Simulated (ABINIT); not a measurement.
Two runs on GaS (P6_3/mmc).

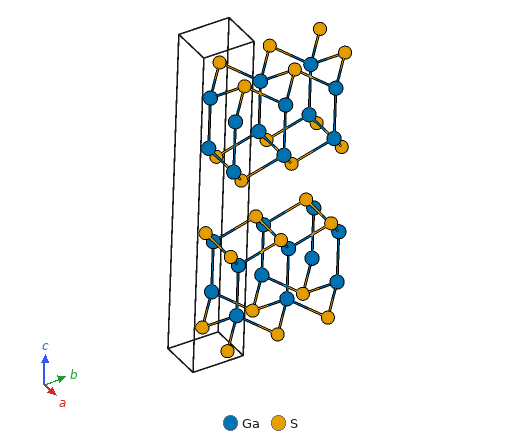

The structure (gallium blue, sulfur orange). 2×3×1 cells are drawn.

```xyz
8
Lattice="3.5850 0.0000 0.0000 -1.7925 3.1047 0.0000 0.0000 0.0000 15.5000" Properties=species:S:1:pos:R:3 pbc="T T T"
Ga    0.0000    2.0698    2.6350
Ga    1.7925    1.0349   10.3850
Ga    0.0000    2.0698    5.1150
Ga    1.7925    1.0349   12.8650
S     0.0000    2.0698    9.3000
S     1.7925    1.0349    1.5500
S     0.0000    2.0698   13.9500
S     1.7925    1.0349    6.2000
```

The cell and positions come from the Crystallography Open Database and are kept as given unless a step says otherwise.

The first (ABINIT, G0W0 on PBE, norm-conserving files, 3×3×1 mesh, 264 bands, screening to 130.6 eV, Godby-Needs plasmon pole) moved the gap on the mesh from 1.64 eV to 2.74 eV.

Question: What gap does the second give (ABINIT, evGW on PBE, norm-conserving files, 3×3×1 mesh, 264 bands, screening to 130.6 eV, Godby-Needs plasmon pole, carried to self-consistency)?

2.75 eV, that is +0.004 eV from the first. Updating W too weakens the screening and widens the gap further.

A denser mesh or path gives a starting gap of 1.58 eV: the GW mesh misses a band edge, so its gaps are not the fundamental one.

The 3×3×1 mesh is coarse for this cell, which bears on the long-range parts of exchange and screening.

Measured cost of this study's runs, whether or not they are used above (ABINIT, PBE, GaS, 8 atoms, cutoff 45 Ha), all on 8 MPI ranks of Intel Xeon Platinum 8259CL at 2.50GHz (Skylake/Cascade Lake), shared host:

| run | k-mesh | bands | screening cutoff | frequencies | runs | wall time |
| --- | --- | --- | --- | --- | --- | --- |
| SCF | 6×6×2 | – | – | – | 1 | 4.3 min |
| states at fixed density | 3×3×1 | 290 | – | – | 1 | 8.1 min |
| screening | 3×3×1 | 264 | 4.8 Ha | plasmon pole | 1 | 3 min |
| G0W0 self-energy | 3×3×1 | 264 | 4.8 Ha | plasmon pole | 1 | 24 s |
| screening, one cycle | 3×3×1 | 264 | 4.8 Ha | plasmon pole | 4 | 69 s to 2.1 min each |
| evGW self-energy, one cycle | 3×3×1 | 264 | 4.8 Ha | plasmon pole | 2 | 3.4 to 3.5 min each |

Each time is that of one step. Some steps read the files of earlier runs, which need not all be listed here.

[Paths, hosts, dates, memory and timing lines, banners, echoed tables and standing remarks are left out of the program output.]

[Logs are printed without paths, hosts, clocks, repeated set-up lines and the standing remarks that a program may print on its own settings, such as how far it seeks lower states.]

[Runs of the session that timed out or met a known fault of the program may be left out.]

[Hosts, paths, dates, database ids (printed as entryN), source tags and the programs' standing remarks are cut or masked in the printed files.]

[G0W0 gaps are taken among the corrected bands and points alone; a level outside them can change the order at an edge.]

[Where the unnamed code stands beside ABINIT at settings called matched, ABINIT's density can come from a denser mesh and the files from another edition; pairs whose starting gaps differed by over 0.03 eV were left out, so agreement reads better than it is.]
